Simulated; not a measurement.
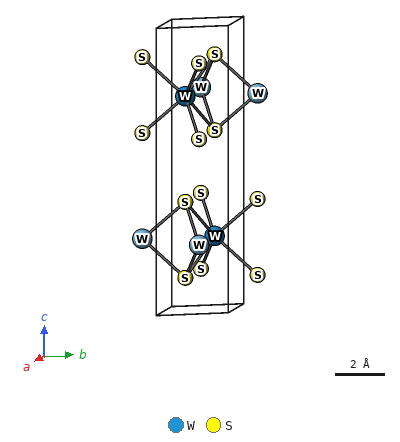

The structure (ball-and-stick view of the cell of the calculation, seen slightly off an axis; neighbours outside the cell are drawn fainter).

## WS2: phonon calculation

System: WS2 (P6₃/mmc, 6 atoms in the cell).
Method: DFT, LDA, PAW with the program's default frozen-core files, scalar-relativistic; harmonic phonons by finite displacements, no spin polarisation.

The structure derives from an entry of the Crystallography Open Database. It belongs to a series of runs on one base structure; here: zone-centre phonons by PAW under 2 GPa.

## Input file
```yaml
crystal:
  lattice:
    - [3.11161420949, 0.0, 0.0]
    - [-1.55580710474, 2.6947369522, 0.0]
    - [0.0, 0.0, 11.83776954713]
  atoms:
    - { symbol: W, position: [0.333333333333, 0.666666666667, 0.25] }
    - { symbol: W, position: [0.666666666667, 0.333333333333, 0.75] }
    - { symbol: S, position: [0.333333333333, 0.666666666667, 0.61785188365] }
    - { symbol: S, position: [0.666666666667, 0.333333333333, 0.11785188365] }
    - { symbol: S, position: [0.333333333333, 0.666666666667, 0.88214811635] }
    - { symbol: S, position: [0.666666666667, 0.333333333333, 0.38214811635] }
kpoints:
  mp_grid: { grid: [6, 6, 2] }
scf:
  occupations: { method: fixed }
hamiltonian:
  xc: lda
  pseudopotentials: { kind: paw }
phonons:
  supercell: [1, 1, 1]
```

Hardware: 1 thread of Intel Xeon (Granite Rapids), 64 GiB of memory available, shared host.

Run as:
```bash
dft run input.yaml --threads 1 --pin off --max-ram 3072MiB --backend cpu --events-out ev --progress --plain --runs-dir out
```

## Log
```
Engine: dft, x86_64-unknown-linux-gnu
Pseudopotentials: kind: paw
Pseudopotential: W, paw, valence charge 14, recommended cutoff 420 eV (normal), W.paw
Pseudopotential: S, paw, valence charge 6, recommended cutoff 420 eV (normal), S.paw
Functional definition: SPW92
  exchange = slater_x
  correlation = pw_c
Crystal: 6 atoms, lattice volume = 99.259 Å³
Basis set: ecut = 420 eV, 1923 PW (Γ)
Bands: 32, of which v1, the nominal top of the filled ones, is band 26 counted from 1 (25 counted from 0)
Symmetry: 24 space group operations
k-points: 14 of 72
Non-local potential: W, projectors of the file, l = 0: 3, l = 1: 2, l = 2: 2, l = 3: 1
Non-local potential: S, projectors of the file, l = 0: 2, l = 1: 2, l = 2: 2
PAW form: soft (Blöchl's): semilocal exchange-correlation on the pseudo side does not see the compensation charge
PAW frozen core: W, regenerated for the run's functional, and the local potential with it (the file was generated under x = pbe(κ = 0.804, μ = 0.2195149727645171), c = pbe(β = 0.06672455060314922))
PAW frozen core: S, regenerated for the run's functional, and the local potential with it (the file was generated under x = pbe(κ = 0.804, μ = 0.2195149727645171), c = pbe(β = 0.06672455060314922))
PAW one-centre angular grid: W, 590 points (default); XC on 64 Gauss nodes
PAW one-centre angular grid: S, 110 points (default); XC on 64 Gauss nodes
Initial density: superposition of atomic densities (neutral atoms: chi_scale 0, normalization atom), corrected by the library's trained network
Initial wavefunctions: pseudopotential atomic-orbital guess
Functional: x = slater, c = lda
SCF iter   1: F=—  HF=-23743.376690 eV  |F-HF|=—  |Δ(HF+E_count)|=         —  Δρ=9.66e-3  dr2=1.18e-1  ethr=1.77e-3  ⟨swp⟩=5.0  Hψ=1799  notcnv=0  defer=40
preconditioner: auto → Resta (q_TF=auto, 2.450 Å⁻¹)  ε∞=7.8  [insulator: Δε(μ)=0.681 eV  Ē_g=8.555 eV  n_scr=26 (ndim 8)  ℏωp=22.4 eV  f_vac=0.005  ε∞_Penn≈7.8]
SCF iter   2: F=—  HF=-23743.357779 eV  |F-HF|=—  |Δ(HF+E_count)|=   1.89e-2  Δρ=4.13e-3  dr2=8.59e-3  ethr=2.27e-4  ⟨swp⟩=2.1  Hψ=642  notcnv=0  defer=47
SCF iter   3: F=—  HF=-23743.357159 eV  |F-HF|=—  |Δ(HF+E_count)|=   6.20e-4  Δρ=2.28e-3  dr2=2.85e-3  ethr=1.65e-5  ⟨swp⟩=2.0  Hψ=524  notcnv=0  defer=50
SCF iter   4: F=—  HF=-23743.356908 eV  |F-HF|=—  |Δ(HF+E_count)|=   2.50e-4  Δρ=2.43e-4  dr2=1.27e-4  ethr=5.48e-6  ⟨swp⟩=2.1  Hψ=613  notcnv=0  defer=54
SCF iter   5: F=—  HF=-23743.356894 eV  |F-HF|=—  |Δ(HF+E_count)|=   1.45e-5  Δρ=5.64e-5  dr2=4.77e-6  ethr=2.44e-7  ⟨swp⟩=2.0  Hψ=584  notcnv=0  defer=22
SCF iter   6: F=—  HF=-23743.356901 eV  |F-HF|=—  |Δ(HF+E_count)|=   6.84e-6  Δρ=1.07e-5  dr2=1.24e-7  ethr=9.17e-9  ⟨swp⟩=2.0  Hψ=661  notcnv=0  defer=19
SCF iter   7: F=—  HF=-23743.356901 eV  |F-HF|=—  |Δ(HF+E_count)|=   3.00e-8  Δρ=1.79e-6  dr2=3.78e-9  ethr=2.38e-10  ⟨swp⟩=2.3  Hψ=661  notcnv=0  defer=19
SCF iter   8: F=—  HF=-23743.356901 eV  |F-HF|=—  |Δ(HF+E_count)|=   1.25e-9  Δρ=3.42e-7  dr2=1.54e-10  ethr=7.28e-12  ⟨swp⟩=2.3  Hψ=640  notcnv=0  defer=19
SCF iter   9: F=-23743.356901 eV  HF=-23743.356901 eV  |F-HF|=1.46e-11  |Δ(HF+E_count)|=  1.46e-11  Δρ=5.00e-8  dr2=2.94e-12  ethr=1.00e-12  ⟨swp⟩=10.5  Hψ=2236  notcnv=0
SCF 1 converged in 9 iterations: F = -23743.356901 eV  dr2 = 2.94e-12
  greatest PAW one-centre occupation: 1.000 electrons in one spin orbital (limit 2), on the W atom at site 1 (counted from 0), in its partial waves of l = 0
Symmetry: 1 space group operations
k-points: 40 of 72 (time reversal used)
Initial density: handed on by an earlier stage of this run
Initial wavefunctions: those handed on with the density
iter 1 solved again at ethr=5.98e-8 eV; its pass at ethr=3.10e-3 eV (dr2=3.11e-5 eV) is discarded
SCF iter   1: F=—  HF=-23743.356818 eV  |F-HF|=—  |Δ(HF+E_count)|=         —  Δρ=1.45e-4  dr2=2.76e-5  ethr=5.98e-8  ⟨swp⟩=3.0  Hψ=5727  notcnv=0  defer=154
preconditioner: auto → Resta (q_TF=auto, 2.450 Å⁻¹)  ε∞=7.7  [insulator: Δε(μ)=0.681 eV  Ē_g=8.622 eV  n_scr=26 (ndim 8)  ℏωp=22.4 eV  f_vac=0.003  ε∞_Penn≈7.7]
SCF iter   2: F=—  HF=-23743.356814 eV  |F-HF|=—  |Δ(HF+E_count)|=   3.63e-6  Δρ=7.14e-5  dr2=2.64e-6  ethr=5.31e-8  ⟨swp⟩=2.0  Hψ=1500  notcnv=0  defer=75
SCF iter   3: F=—  HF=-23743.356818 eV  |F-HF|=—  |Δ(HF+E_count)|=   3.32e-6  Δρ=2.79e-5  dr2=4.17e-7  ethr=5.08e-9  ⟨swp⟩=2.4  Hψ=1925  notcnv=0  defer=63
SCF iter   4: F=—  HF=-23743.356818 eV  |F-HF|=—  |Δ(HF+E_count)|=   7.99e-8  Δρ=3.45e-6  dr2=1.54e-8  ethr=8.01e-10  ⟨swp⟩=2.5  Hψ=2002  notcnv=0  defer=63
SCF iter   5: F=—  HF=-23743.356818 eV  |F-HF|=—  |Δ(HF+E_count)|=   1.23e-9  Δρ=9.85e-7  dr2=1.02e-9  ethr=2.96e-11  ⟨swp⟩=2.1  Hψ=1673  notcnv=0  defer=63
SCF iter   6: F=—  HF=-23743.356818 eV  |F-HF|=—  |Δ(HF+E_count)|=  4.73e-11  Δρ=2.17e-7  dr2=6.91e-11  ethr=1.96e-12  ⟨swp⟩=2.2  Hψ=1888  notcnv=0  defer=63
SCF iter   7: F=—  HF=-23743.356818 eV  |F-HF|=—  |Δ(HF+E_count)|=  3.64e-12  Δρ=8.02e-8  dr2=1.55e-11  ethr=1.00e-12  ⟨swp⟩=6.1  Hψ=5958  notcnv=0
SCF iter   8: F=-23743.356818 eV  HF=-23743.356818 eV  |F-HF|=3.64e-12  |Δ(HF+E_count)|=  3.64e-12  Δρ=3.38e-8  dr2=2.34e-12  ethr=1.00e-12  ⟨swp⟩=6.0  Hψ=5637  notcnv=0
SCF 2 converged in 8 iterations: F = -23743.356818 eV  dr2 = 2.34e-12
Symmetry: 2 space group operations
k-points: 26 of 72 (time reversal used)
iter 1 solved again at ethr=1.23e-8 eV; its pass at ethr=3.10e-3 eV (dr2=6.41e-6 eV) is discarded
SCF iter   1: F=—  HF=-23743.356851 eV  |F-HF|=—  |Δ(HF+E_count)|=         —  Δρ=9.88e-5  dr2=8.10e-6  ethr=1.23e-8  ⟨swp⟩=3.0  Hψ=3520  notcnv=0  defer=54
preconditioner: auto → Resta (q_TF=auto, 2.450 Å⁻¹)  ε∞=7.7  [insulator: Δε(μ)=0.681 eV  Ē_g=8.623 eV  n_scr=26 (ndim 8)  ℏωp=22.4 eV  f_vac=0.003  ε∞_Penn≈7.7]
SCF iter   2: F=—  HF=-23743.356850 eV  |F-HF|=—  |Δ(HF+E_count)|=   1.11e-6  Δρ=5.29e-5  dr2=2.02e-6  ethr=1.23e-8  ⟨swp⟩=2.3  Hψ=1137  notcnv=0  defer=40
SCF iter   3: F=—  HF=-23743.356857 eV  |F-HF|=—  |Δ(HF+E_count)|=   6.40e-6  Δρ=1.40e-5  dr2=3.57e-7  ethr=3.89e-9  ⟨swp⟩=2.2  Hψ=1280  notcnv=0  defer=40
SCF iter   4: F=—  HF=-23743.356857 eV  |F-HF|=—  |Δ(HF+E_count)|=   6.51e-8  Δρ=3.06e-6  dr2=2.01e-8  ethr=6.87e-10  ⟨swp⟩=2.0  Hψ=1114  notcnv=0  defer=40
SCF iter   5: F=—  HF=-23743.356857 eV  |F-HF|=—  |Δ(HF+E_count)|=   4.16e-9  Δρ=8.20e-7  dr2=2.63e-9  ethr=3.87e-11  ⟨swp⟩=2.0  Hψ=1115  notcnv=0  defer=40
SCF iter   6: F=—  HF=-23743.356857 eV  |F-HF|=—  |Δ(HF+E_count)|=  5.17e-10  Δρ=4.45e-7  dr2=9.07e-10  ethr=5.05e-12  ⟨swp⟩=2.0  Hψ=1216  notcnv=0  defer=40
SCF iter   7: F=—  HF=-23743.356857 eV  |F-HF|=—  |Δ(HF+E_count)|=  1.35e-10  Δρ=1.21e-7  dr2=2.87e-11  ethr=1.74e-12  ⟨swp⟩=2.0  Hψ=1013  notcnv=0  defer=40
SCF iter   8: F=-23743.356857 eV  HF=-23743.356857 eV  |F-HF|=1.46e-11  |Δ(HF+E_count)|=  3.64e-12  Δρ=4.26e-8  dr2=3.08e-12  ethr=1.00e-12  ⟨swp⟩=6.1  Hψ=3782  notcnv=0
SCF 3 converged in 8 iterations: F = -23743.356857 eV  dr2 = 3.08e-12
  greatest PAW one-centre occupation: 1.000 electrons in one spin orbital (limit 2), on the W atom at site 0 (counted from 0), in its partial waves of l = 0
iter 1 solved again at ethr=1.00e-12 eV; its pass at ethr=3.10e-3 eV (dr2=3.39e-10 eV) is discarded
SCF iter   1: F=—  HF=-23743.356858 eV  |F-HF|=—  |Δ(HF+E_count)|=         —  Δρ=7.84e-7  dr2=3.05e-10  ethr=1.00e-12  ⟨swp⟩=3.2  Hψ=3724  notcnv=0  defer=45
preconditioner: auto → Resta (q_TF=auto, 2.450 Å⁻¹)  ε∞=7.7  [insulator: Δε(μ)=0.681 eV  Ē_g=8.618 eV  n_scr=26 (ndim 8)  ℏωp=22.4 eV  f_vac=0.003  ε∞_Penn≈7.7]
SCF iter   2: F=—  HF=-23743.356858 eV  |F-HF|=—  |Δ(HF+E_count)|=  5.46e-11  Δρ=4.17e-7  dr2=7.83e-11  ethr=1.00e-12  ⟨swp⟩=1.0  Hψ=794  notcnv=0  defer=45
SCF iter   3: F=—  HF=-23743.356858 eV  |F-HF|=—  |Δ(HF+E_count)|=  2.18e-11  Δρ=8.43e-8  dr2=1.44e-11  ethr=1.00e-12  ⟨swp⟩=1.0  Hψ=794  notcnv=0  defer=45
SCF iter   4: F=-23743.356858 eV  HF=-23743.356858 eV  |F-HF|=1.82e-11  |Δ(HF+E_count)|=  1.46e-11  Δρ=2.47e-8  dr2=6.89e-13  ethr=1.00e-12  ⟨swp⟩=6.1  Hψ=3647  notcnv=0
SCF 4 converged in 4 iterations: F = -23743.356858 eV  dr2 = 6.89e-13
SCF converged after 9 iterations
Free energy (F): -23743.356901 eV
Harris-Foulkes:  -23743.356901 eV  (|F-HF|=1.46e-11)
Internal energy: -23743.356901 eV  (E = F + TS)
E sigma→0 (E₀):  -23743.356901 eV
Fermi energy:    12.804039 eV
--- Per-component energies (eV) ---
  E_band       = -326.119668
  E_kinetic    = 1342.705457
  E_local      = -3200.680722  (includes V_loc(G=0)·N_el)
  E_nonlocal   = 130.780787
  E_hartree    = 1260.209753
  E_xc         = -920.714650
  E_vxc        = -836.015812  (∫ρ·V_xc dr)
  E_paw        = -18895.072644  (= ΣΔE_a)
  E_vpaw       = -283.328795  (= ΣTr[D̂ρ^β])
  E_aug_tail   = -0.000138  (compensation charges beyond the density's cutoff)
  E_ewald      = -3461.763839
  E_core_change = 1.179096  (= ΣΔE_core)
  E_smearing   = -0.000000  (= −TS)
  E_closure    = -0.000000  (closes the sum)
  Σ components = -23743.356901   (vs F -23743.356901, Δ=0.00e0)
--- Forces (eV/Å), atoms counted from 1 ---
  atom   1  W     -0.00000000     0.00000000     0.00000000
  atom   2  W      0.00000000    -0.00000000    -0.00000000
  atom   3  S     -0.00000000     0.00000000    -0.00047099
  atom   4  S      0.00000000    -0.00000000    -0.00047099
  atom   5  S     -0.00000000     0.00000000     0.00047099
  atom   6  S      0.00000000    -0.00000000     0.00047099
  max |Σ_I F_I| component: 1.16e-17 eV/Å
--- Band table (eV; the first three rows and the last of 14) ---
  k-point 0: bands = ["-61.7901", "-61.7901", "-26.1335", "-26.1334", "-25.8932", "-25.8932", "-25.8932", "-25.8932", "-3.2325", "-2.8565", "-1.6751", "-0.9649", "4.5947", "6.0667", "8.4396", "9.1182", "9.1182", "9.1401", "9.1401", "10.4025", "10.4025", "10.4916", "10.4916", "11.2201", "11.5012", "12.8040", "15.0385", "15.0385", "15.0515", "15.0515", "15.0590", "15.0590"]
  k-point 1: bands = ["-61.7901", "-61.7901", "-26.1334", "-26.1334", "-25.8932", "-25.8932", "-25.8932", "-25.8932", "-3.0765", "-3.0765", "-1.2981", "-1.2981", "5.2103", "5.2103", "9.1289", "9.1289", "9.1289", "9.1289", "9.6316", "9.6316", "10.4469", "10.4469", "10.4469", "10.4469", "12.4832", "12.4832", "15.0184", "15.0184", "15.0184", "15.0184", "15.2395", "15.2395"]
  k-point 2: bands = ["-61.7842", "-61.7842", "-26.1132", "-26.1131", "-26.0032", "-26.0032", "-25.9186", "-25.9186", "-2.7438", "-2.3690", "-1.4538", "-0.8260", "5.1529", "6.5995", "7.8601", "8.0485", "8.1480", "9.1393", "9.5698", "9.6312", "9.7370", "9.8489", "10.3357", "11.2539", "11.3984", "11.7776", "14.2641", "14.6579", "14.8673", "15.0302", "15.0462", "15.2447"]
  k-point 13: bands = ["-61.7635", "-61.7635", "-26.2137", "-26.2137", "-26.1715", "-26.1715", "-26.0417", "-26.0417", "-0.2803", "-0.2803", "-0.2765", "-0.2765", "5.8873", "5.8873", "6.3425", "6.3425", "7.3080", "7.3080", "7.6749", "7.6749", "8.9486", "8.9486", "9.4838", "9.4838", "11.9373", "11.9373", "14.0402", "14.0402", "15.0893", "15.0893", "16.1668", "16.1668"]
--- Phonons: 3 displaced members + reference (amplitude 0.0025 Å, Σ member SCF iterations 20) ---
  symmetry images taken by loose's conditions (phonons.symmetry_images: auto; settled by the asymmetry read); asymmetry of the core-correction force 2.4e-8 eV/Å at the most on a site, 9.6e-8 eV/Å summed over every site of the supercell
  ASR residual: 4.739e-4 → 0.000e0 eV/Å²; symmetrization residual: 1.373e-4 eV/Å²
  largest component of a force at the reference: 4.7e-4 eV/Å
  ASR residual per site (eV/Å²): 1.65e-4 1.65e-4 4.74e-4 4.74e-4 4.74e-4 4.74e-4
  Γ frequencies (cm⁻¹): 0.00 0.00 0.00 35.16 35.16 59.20 299.37 299.37 303.30 303.30 360.49 360.49 360.53 360.53 421.91 430.04 440.01 446.42
  density of states and harmonic sums: on the 23×23×6 q-mesh, interpolated from the force constants of a 1×1×1 supercell (no non-analytic term)
  largest difference from the sums on the solved wave vectors: F 1.39e-1 eV, S 3.97e-4 and C_V 2.58e-4 eV/K
  zero-point energy: 0.316061 eV/cell   skipped modes (ω ≤ 0): 3   left out of the sums: 5.25e-5 of the cell's modes: C_V's classical limit lies that fraction below 3 k_B per atom; for a crystal, a wire or a layer, F and S can be off by more, and a phonons.interpolated_qmesh denser along its periods is the remedy for the sampling
```

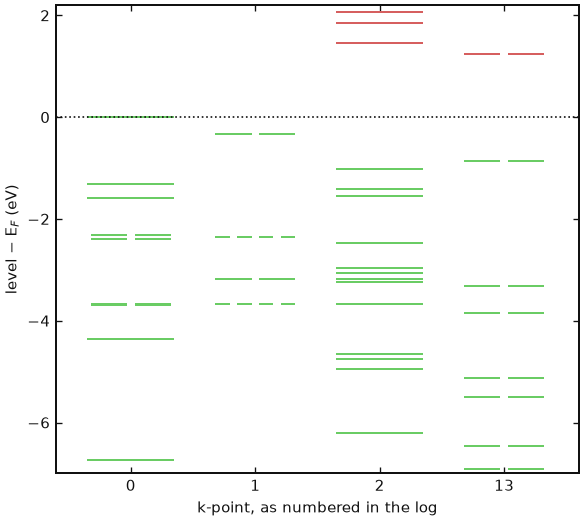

Kohn–Sham levels near the Fermi level (dotted) at the few k-points that the log prints; levels within 0.02 eV of each other stand side by side. Among these points the highest filled and lowest empty levels are 1.24 eV apart; the gap on the full mesh, 0.68 eV, has an edge at a point that isn't printed.

## Summary

| quantity | value |
| --- | --- |
| outcome | converged |
| space group (tolerance 0.01 Å) | P6₃/mmc (194) |
| electrons treated | 52 |
| free energy | −23743.3569 eV |
| Fermi energy | 12.804 eV |
| gap on the k-point mesh | 0.68 eV |
| largest force (length of the vector) | under 0.001 eV/Å |
| wall time | 10 s |
| peak memory | 0.44 GiB |

Spin–orbit coupling is left out, which matters for W.
